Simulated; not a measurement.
# SiS2 (layers cut from the bulk crystal): band gap by G0W0 on PBEsol, part 2 of 3

How far does one-shot GW move the PBEsol gap of SiS2 (layers cut from the bulk crystal)?

PBEsol, then G0W0 on it, plane waves, PAW. Known limits of the many-body steps: not at the basis limit; coarse mesh for a sheet.

So far: The structure; Relaxing the structure.

### 3. Bands along the symmetry lines

Levels along a band path, at the cheap level, show where the edges lie and whether the meshes to come will hold them.

This step: DFT, PBEsol, plane waves, PAW; PAW set soft_1.

The cell differs from the one that the last finished run ended in (c 33.200 → 29.600 Å).

Input file input.yaml:

```yaml
crystal:
  lattice:
    - [7.535105924, 0.0, 0.0]
    - [0.0, 5.7924279103, 0.0]
    - [0.0, 0.0, 29.6]
  atoms:
    - { symbol: S, position: [0.6343013665, 0.0065079248, 0.4462796745] }
    - { symbol: S, position: [0.8656986335, 0.5065079248, 0.4462796745] }
    - { symbol: S, position: [0.1152475118, 0.9884982875, 0.4544088449] }
    - { symbol: S, position: [0.3847524882, 0.4884982875, 0.4544088449] }
    - { symbol: Si, position: [0.864458159, 0.8471403205, 0.4739566367] }
    - { symbol: Si, position: [0.635541841, 0.3471403205, 0.4739566367] }
    - { symbol: Si, position: [0.364458159, 0.5241198995, 0.5260433633] }
    - { symbol: Si, position: [0.135541841, 0.0241198995, 0.5260433633] }
    - { symbol: S, position: [0.8847524882, 0.8827619325, 0.5455911551] }
    - { symbol: S, position: [0.6152475118, 0.3827619325, 0.5455911551] }
    - { symbol: S, position: [0.1343013665, 0.3647522952, 0.5537203255] }
    - { symbol: S, position: [0.3656986335, 0.8647522952, 0.5537203255] }
  periodic: [true, true, false]
kpoints:
  mp_grid: { grid: [2, 4, 1] }
  band_path:
    path: [[0, 0, 0], [0.5, 0, 0], [0.5, 0.5, 0], [0, 0.5, 0], [0, 0, 0]]
    npoints: 10
hamiltonian:
  xc: pbesol
  pseudopotentials: { kind: paw, paw: { folder: soft_1 }, xc_functional: pbe }
scf:
  occupations: { method: fermi_dirac, width: 0.02 }
  n_extra_bands: 8
output:
  eigenvalues: true
  forces: true
  stress: true
  write_density: true
  write_potential: true
  elf: true
  volumetric_format: npy
```

On the command line:

```console
$ dft run input.yaml --threads 4 --pin off --max-ram 17510MiB --backend cpu --events-out ev --progress --plain --runs-dir out
```

Numbers of over 12 decimals in the logs are rounded to 6 here.

Log:

```text
[...]
Crystal: 12 atoms, lattice volume = 1291.938 Å³
Basis set: ecut = 420 eV, 25253 PW (Γ), exchange–correlation on 108×80×400 points (8 copies of the dense FFT grid, shifted against one another)
Bands: 40, of which v1, the nominal top of the filled ones, is band 32 counted from 1 (31 counted from 0)
Symmetry: 4 space group operations
[...]
k-points: 6 of 8
[...]
SCF iter   1: F=—  HF=-9574.836561 eV  |F-HF|=—  |Δ(HF+E_count)|=         —  Δρ=2.01e-2  dr2=5.61e0  ethr=3.10e-3  ⟨swp⟩=17.8  Hψ=2213  notcnv=0
[...]
SCF iter   9: F=-9572.980409 eV  HF=-9572.980409 eV  |F-HF|=4.64e-9  |Δ(HF+E_count)|=   4.30e-8  Δρ=8.82e-7  dr2=9.25e-9  ethr=1.56e-10  ⟨swp⟩=14.0  Hψ=2372  notcnv=0
SCF 1 converged in 9 iterations: F = -9572.980409 eV  dr2 = 9.25e-9
[...]
NSCF: frozen V_eff on 41 k-points
SCF converged after 9 iterations
Free energy (F): -9572.980409 eV
[...]
Internal energy: -9572.980409 eV  (E = F + TS)
E sigma→0 (E₀):  -9572.980409 eV
Fermi energy:    -4.858215 eV
[...]
--- Forces (eV/Å), atoms counted from 1 ---
  atom   1  S      0.00238386    -0.00036070    -0.03572752
  atom   2  S     -0.00238386    -0.00036070    -0.03572752
  atom   3  S     -0.00037987     0.00111990    -0.03126713
  atom   4  S      0.00037987     0.00111990    -0.03126713
  atom   5  Si    -0.00092063     0.00229083    -0.01991251
  atom   6  Si     0.00092063     0.00229083    -0.01991251
  atom   7  Si    -0.00092063    -0.00229083     0.01991251
  atom   8  Si     0.00092063    -0.00229083     0.01991251
  atom   9  S      0.00037987    -0.00111990     0.03126713
  atom  10  S     -0.00037987    -0.00111990     0.03126713
  atom  11  S      0.00238386     0.00036070     0.03572752
  atom  12  S     -0.00238386     0.00036070     0.03572752
  max |Σ_I F_I| component: 2.78e-17 eV/Å
--- 2D stress c σ (N/m, compression-positive) ---
        0.655723       0.000000       0.000000
        0.000000       0.666261       0.000000
        0.000000       0.000000       0.000000
  P = ½ c Tr σ = 0.6610 N/m
--- Band table (eV; the first three rows and the last of 6) ---
  k-point 0: bands = [... 28 lower, -6.7693, -6.7620, -6.6489, -6.4984, -3.1043, -2.8666, -2.3687, -2.1754, ... 4 higher]
  k-point 1: bands = [... 28 lower, -7.0422, -6.8686, -6.7642, -6.7378, -3.0131, -2.8023, -2.7350, -2.1305, ... 4 higher]
  k-point 2: bands = [... 28 lower, -6.7275, -6.7275, -6.6327, -6.6327, -3.2583, -3.2583, -2.6257, -2.6257, ... 4 higher]
  k-point 5: bands = [... 28 lower, -6.8503, -6.8503, -6.4904, -6.4904, -2.4493, -2.4493, -2.3256, -2.3256, ... 4 higher]
  ° read free of the cell's end (the report's vacuum.weakly_bound_levels)
```

Run time: 22 s. Hardware: 4 threads of Intel Xeon 6975P-C (Granite Rapids), shared host; peak memory 2.1 GiB; 87 s of CPU time.

Reading the cycles: dr2 is the Hartree energy of the density residual (eV), the measure of convergence; HF is the Harris–Foulkes estimate of the energy, which meets the free energy F at convergence.

Numbers from this step:

- filled bands: 32
- gap: 3.161 eV
- valence top at: k = (0.500, 0.350, 0.000)
- conduction bottom at: k = (0.000, 0.450, 0.000)
- least direct gap: 3.363 eV
- cell height: 29.60 Å
- thickness between outer atoms: 3.180 Å
- ionisation potential (top face): 6.429 eV
- electron affinity (top face): 3.268 eV

The gap is indirect, with the least direct gap 0.20 eV higher.

The electronic bands at the labelled points (eV, zero at the top of the highest nominally filled band):

```tsv
point	band 29	band 30	band 31	band 32	band 33	band 34	band 35	band 36
Γ	-0.34	-0.33	-0.22	-0.07	3.32	3.56	4.06	4.25
X	-0.64	-0.64	-0.36	-0.36	3.85	3.85	4.40	4.40
S	-0.42	-0.42	-0.06	-0.06	3.98	3.98	4.10	4.10
Y	-0.30	-0.30	-0.20	-0.20	3.17	3.17	3.80	3.80
Γ	-0.34	-0.33	-0.22	-0.07	3.32	3.56	4.06	4.25
```

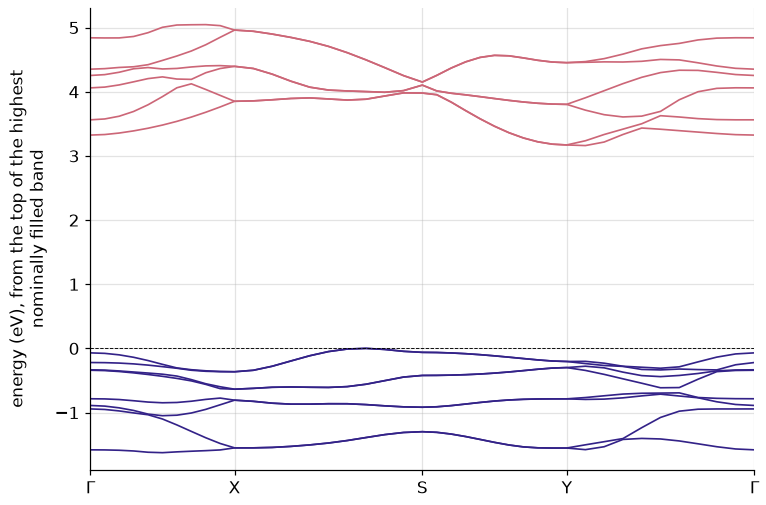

Electronic bands along the path; lines of filled and empty bands in two colours.

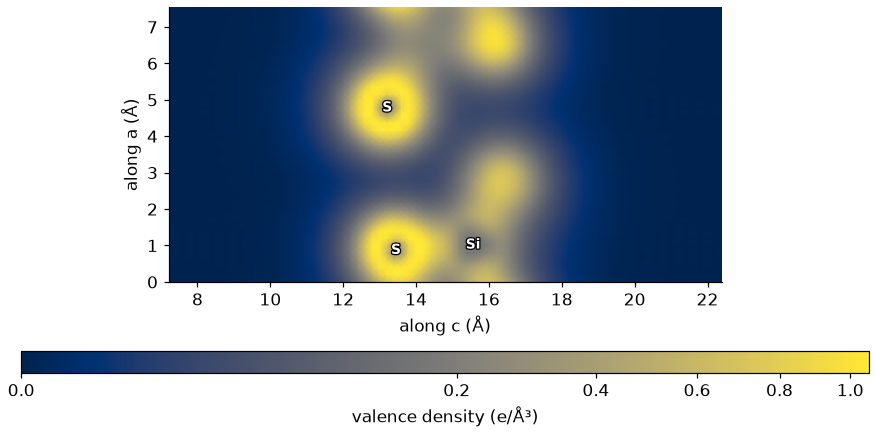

Valence density in the ca plane at fractional y = 0.007, with atoms of S and Si within 0.2 Å of it. It is the smooth field of the valence electrons, not physical close to the nuclei. The colour scale is stretched toward low values. The far vacuum is left out of the map.

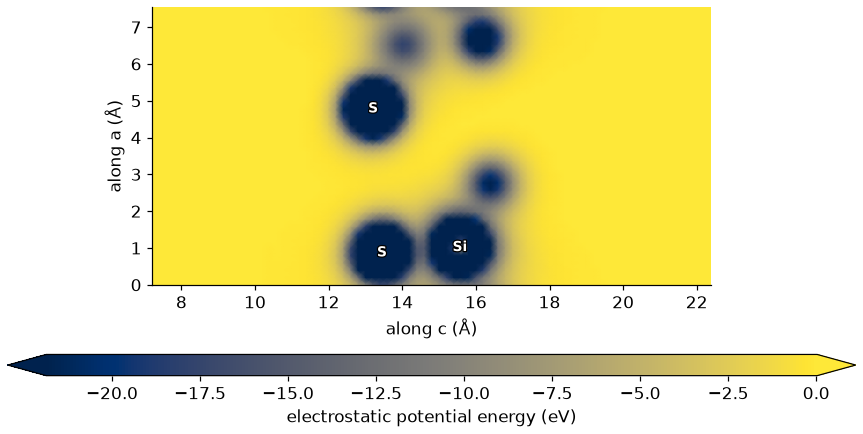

Electrostatic potential energy in the ca plane at fractional y = 0.007, with atoms of S and Si within 0.2 Å of it. With pseudopotentials it is smooth inside the atoms' cores, unlike the true potential. The far vacuum is left out of the map.

### 4. The quasiparticle correction

G0W0 replaces the xc potential by the self-energy, built once from these orbitals. Only a window of levels is corrected, while the sums run over the empty bands that the input names. This step takes PAW set soft_1 files.

This step: G0W0 on PBEsol, plane waves, PAW; PAW set soft_1.

input.yaml, as its differences from that of step 3:

```diff
@@ -20,6 +20,3 @@
 kpoints:
-  mp_grid: { grid: [2, 4, 1] }
-  band_path:
-    path: [[0, 0, 0], [0.5, 0, 0], [0.5, 0.5, 0], [0, 0.5, 0], [0, 0, 0]]
-    npoints: 10
+  mp_grid: { grid: [2, 2, 1] }
 hamiltonian:
@@ -28,11 +25,9 @@
 scf:
-  occupations: { method: fermi_dirac, width: 0.02 }
-  n_extra_bands: 8
-output:
-  eigenvalues: true
-  forces: true
-  stress: true
-  write_density: true
-  write_potential: true
-  elf: true
-  volumetric_format: npy
+  occupations: { method: fixed }
+  convergence: { dr2_threshold: 1.0e-10 }
+gw:
+  n_empty_bands: 1037
+  ecut_chi: 50.0
+  qp_bands: [v4, c4]
+  qp_kpoints: band_edges
+  screening: { model: contour_deformation }
```

Log:

```text
[...]
Crystal: 12 atoms, lattice volume = 1291.938 Å³
Basis set: ecut = 420 eV, 25253 PW (Γ)
Bands: 44, of which v1, the nominal top of the filled ones, is band 32 counted from 1 (31 counted from 0)
Symmetry: 4 space group operations
[...]
k-points: 4
[...]
SCF iter   1: F=—  HF=-9574.801862 eV  |F-HF|=—  |Δ(HF+E_count)|=         —  Δρ=2.01e-2  dr2=5.63e0  ethr=3.10e-3  ⟨swp⟩=8.8  Hψ=1054  notcnv=0  defer=37
[...]
SCF iter  11: F=-9572.941465 eV  HF=-9572.941465 eV  |F-HF|=2.55e-11  |Δ(HF+E_count)|=  7.33e-10  Δρ=4.95e-8  dr2=2.76e-11  ethr=1.00e-12  ⟨swp⟩=28.2  Hψ=1661  notcnv=0
SCF 1 converged in 11 iterations: F = -9572.941465 eV  dr2 = 2.76e-11
[...]
G₀W₀ screening: q 1/4
[... further progress lines ...]
SCF converged after 11 iterations
Free energy (F): -9572.941465 eV
[...]
Internal energy: -9572.941465 eV  (E = F + TS)
E sigma→0 (E₀):  -9572.941465 eV
Fermi energy:    -6.487076 eV
[...]
--- Band table (eV) ---
  k-point 0: bands = [... 28 lower, -6.7666, -6.7602, -6.6458, -6.4938, -3.1033, -2.8643, -2.3670, -2.1745, ... 8 higher]
  k-point 1: bands = [... 28 lower, -6.7246, -6.7246, -6.6291, -6.6291, -3.2575, -3.2575, -2.6242, -2.6242, ... 8 higher]
  k-point 2: bands = [... 28 lower, -7.0611, -7.0611, -6.7900, -6.7900, -2.5768, -2.5768, -2.0316, -2.0316, ... 8 higher]
  k-point 3: bands = [... 28 lower, -6.8472, -6.8472, -6.4871, -6.4871, -2.4481, -2.4481, -2.3251, -2.3251, ... 8 higher]
  ° read free of the cell's end (the report's vacuum.weakly_bound_levels)
--- G₀W₀: contour deformation, 5 samples at zero and on the imaginary axis and 1 off it, 4 q-points, 1037 empty bands' worth ---
  eigenvalues of the whole cell's RPA ε∞ on this k-mesh (on a slab, of 1 + 4πα/V) = 1.1493, 1.7867, 1.9280; static W/v taken at q = 0 is 0.672462
  bands read: the sum over 1069 bands ends inside a degenerate multiplet in 3 slots, whose members it reads at an even weight; the widest, k=1: bands 1069 to 1070 (counted from 1) at 1/2 each
  gw.qp_kpoints: band_edges: 4 of 4 stored k-points solved, in 1 pass; an edge of the gap read off the rows below is read off those points alone
    ik  band        ε_KS         Σx   Σc(E_QP)       V_xc       Z   E_QP_lin       E_QP  E_QP is
     0    29     -6.7666   -17.7039     2.2866   -14.5178  0.7647    -7.6813    -7.6661  root
     0    30     -6.7602   -18.0313     2.2256   -14.9475  0.7670    -7.6315    -7.6183  root
     0    31     -6.6458   -18.2212     2.0746   -15.3724  0.7714    -7.4299    -7.4200  root
     0    32     -6.4938   -18.0416     2.2305   -14.9608  0.7666    -7.3569    -7.3441  root
     0    33     -3.1033    -6.9586    -3.2894   -11.4030  0.7984    -1.9278    -1.9483  root
     0    34     -2.8643    -7.8563    -3.2768   -12.3998  0.7943    -1.5716    -1.5976  root
     0    35     -2.3670    -8.7356    -3.5516   -13.6850  0.7891    -0.9343    -0.9692  root
     0    36     -2.1745    -8.4385    -3.5030   -13.2003  0.7991    -0.8891    -0.9157  root
     1    29     -6.7246   -17.8339     2.3089   -14.6336  0.7647    -7.6308    -7.6160  root
     1    30     -6.7246   -17.8339     2.3089   -14.6336  0.7647    -7.6308    -7.6160  root
     1    31     -6.6291   -17.9924     2.2530   -14.8777  0.7653    -7.5042    -7.4907  root
     1    32     -6.6291   -17.9924     2.2530   -14.8777  0.7653    -7.5042    -7.4907  root
     1    33     -3.2575    -7.4186    -3.3840   -12.0258  0.7973    -2.0112    -2.0343  root
     1    34     -3.2575    -7.4186    -3.3840   -12.0258  0.7973    -2.0112    -2.0343  root
     1    35     -2.6242    -8.4116    -3.3468   -13.0885  0.7919    -1.2640    -1.2942  root
     1    36     -2.6242    -8.4116    -3.3468   -13.0885  0.7919    -1.2640    -1.2942  root
     2    29     -7.0611   -17.6735     2.2579   -14.5404  0.7646    -7.9508    -7.9362  root
     2    30     -7.0611   -17.6735     2.2579   -14.5404  0.7646    -7.9508    -7.9362  root
     2    31     -6.7900   -17.5504     2.2752   -14.3782  0.7636    -7.7022    -7.6869  root
     2    32     -6.7900   -17.5504     2.2752   -14.3782  0.7636    -7.7022    -7.6869  root
     2    33     -2.5768    -7.6908    -3.4298   -12.3897  0.7920    -1.2801    -1.3076  root
     2    34     -2.5768    -7.6908    -3.4298   -12.3897  0.7920    -1.2801    -1.3076  root
     2    35     -2.0316    -8.7598    -3.5386   -13.6928  0.7855    -0.6004    -0.6372  root
     2    36     -2.0316    -8.7598    -3.5386   -13.6928  0.7855    -0.6004    -0.6372  root
     3    29     -6.8472   -17.8169     2.2689   -14.6716  0.7655    -7.7377    -7.7235  root
     3    30     -6.8472   -17.8169     2.2689   -14.6716  0.7655    -7.7377    -7.7235  root
     3    31     -6.4871   -17.9532     2.2548   -14.8279  0.7660    -7.3713    -7.3576  root
     3    32     -6.4871   -17.9532     2.2548   -14.8279  0.7660    -7.3713    -7.3576  root
     3    33     -2.4481    -8.0248    -3.3823   -12.7134  0.7926    -1.1121    -1.1419  root
     3    34     -2.4481    -8.0248    -3.3823   -12.7134  0.7926    -1.1121    -1.1419  root
     3    35     -2.3251    -8.0549    -3.6059   -13.0008  0.7894    -0.9530    -0.9851  root
     3    36     -2.3251    -8.0549    -3.6059   -13.0008  0.7894    -0.9530    -0.9851  root
```

Elapsed: 6.2 min, on 4 threads; peak memory 9.9 GiB; 23 min of CPU time.

This step gave:

* bands summed: 1069
* plane waves in the screening matrix: 1061
* q-points in the mesh: 4
* G0W0 gap on the mesh: 5.310 eV
* k of the valence top: 0, 0, 0
* k of the conduction bottom: 0, -0.5, 0
* starting gap on the mesh: 3.230 eV
* Z at the valence top: 0.7666
* Z at the conduction bottom: 0.7973
* least direct G0W0 gap on the computed points: 5.396 eV

The gap on the mesh goes from 3.23 eV to 5.31 eV, a correction of +2.08 eV. Between the two edge states, bare exchange in place of the xc potential would open the gap by 7.69 eV, and correlation takes back 5.61 eV. The start differs from the 3.16 eV found before because this mesh misses an edge.

Limits: finite bands, cutoff and mesh; coarse mesh for a sheet. v1 is the top filled band, c1 the lowest empty one. The levels before and after the correction (eV, zero at the valence-band top of each column):

```tsv
	conduction bottom	valence top
Kohn-Sham	3.23	0.00
G0W0	5.31	0.00
```

```tsv
	level	occupation	energy (eV)
Kohn-Sham	Γ v3	2	-0.273
Kohn-Sham	Γ v2	2	-0.159
Kohn-Sham	Γ v1	2	-0.007
Kohn-Sham	Γ c1	0	3.384
Kohn-Sham	Γ c2	0	3.623
Kohn-Sham	Γ c3	0	4.120
Kohn-Sham	(0 -0.5 0) v3	2	-0.238
Kohn-Sham	(0 -0.5 0) v2-v1	2	-0.142
Kohn-Sham	(0 -0.5 0) c1-c2	0	3.230
Kohn-Sham	(0 -0.5 0) c3	0	3.863
G0W0	Γ v3	2	-0.274
G0W0	Γ v2	2	-0.076
G0W0	Γ v1	2	0.000
G0W0	Γ c1	0	5.396
G0W0	Γ c2	0	5.746
G0W0	Γ c3	0	6.375
G0W0	(0 -0.5 0) v3	2	-0.272
G0W0	(0 -0.5 0) v2-v1	2	-0.147
G0W0	(0 -0.5 0) c1-c2	0	5.310
G0W0	(0 -0.5 0) c3	0	6.050
```

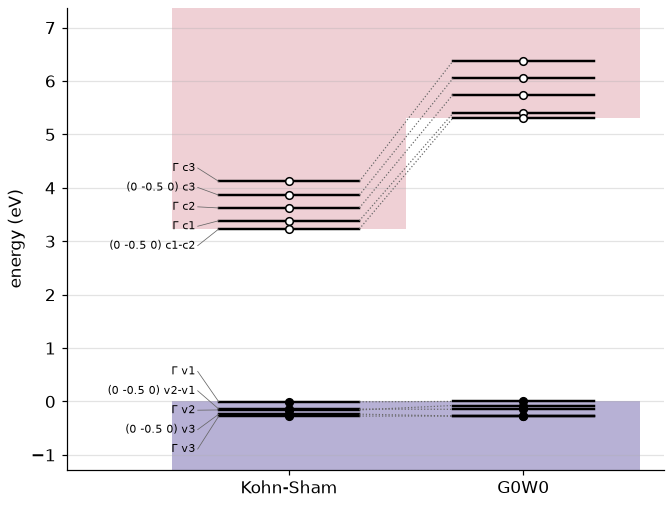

Levels before and after the correction. Shaded: valence and conduction bands. Filled marks are occupied levels, open marks empty ones.

How the two edges are built up, in eV (the quasiparticle level is the starting level plus Σx plus Σc less Vxc):

```tsv
run	edge	start	Σx	Σc	Vxc	Z	QP
G0W0	valence top	-6.49	-18.04	2.23	-14.96	0.77	-7.34
G0W0	conduction bottom	-3.26	-7.42	-3.38	-12.03	0.80	-2.03
```

The mesh misses an edge: the PBEsol gap is 3.23 eV on it and 3.16 eV over path and its own mesh together. Taking the shift of +2.08 eV as rigid gives 5.24 eV for the zone.

(Continued in part 3 of 3.)

[Paths, hosts, dates, memory and timing lines, banners, echoed tables and standing remarks are left out of the program output.]

[Logs are printed without paths, hosts, clocks, repeated set-up lines and the standing remarks that a program may print on its own settings, such as how far it seeks lower states.]

[Runs of the session that timed out or met a known fault of the program may be left out.]

[Cells called generated may have been cut or substituted from an entry of the Crystallography Open Database or the Materials Project.]

[Hosts, paths, dates, database ids (printed as entryN), source tags and the programs' standing remarks are cut or masked in the printed files.]
